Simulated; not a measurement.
# How BaF₂ refracts light

Frankdicksonite (BaF₂), cubic, space group Fm3̄m (No. 225); a = 6.200 Å. The program computed the response with PBEsol and spin–orbit coupling, from independent transitions between the bands, on a mesh of 10 × 10 × 10 k-points with the bands interpolated in between, with Gaussian lines of 0.17 eV full width. The curves follow from the dielectric function.

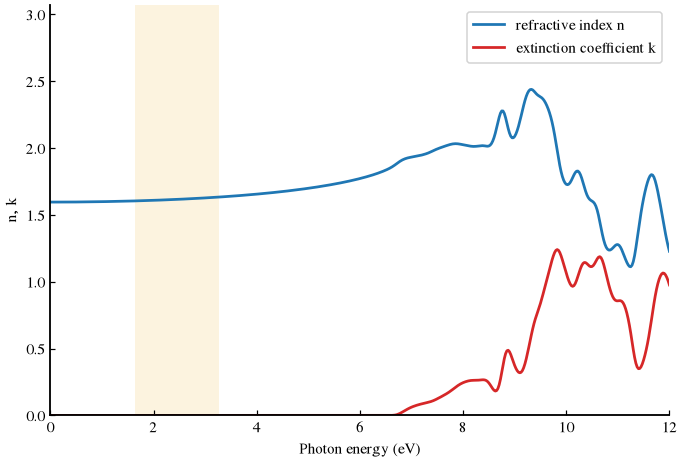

Far below the gap n is 1.60, and at 3 eV it has grown to 1.63. The smallest vertical gap is 6.76 eV. Visible light is shaded. All of it lies below the calculated gap, so a perfect crystal would be colourless at this level.

Excitons, which would raise the index near the gap, are left out. Local fields are left out too. Since PBEsol tends to underestimate gaps, a measured index is probably lower.

Run time: 47 s on 4 threads of Arm Neoverse V2, shared host (SCF, optical response and bands, PBEsol, spin-orbit, BaF2, 3 atoms, k-mesh 6×6×6, cutoff 420 eV, dense mesh 10×10×10).
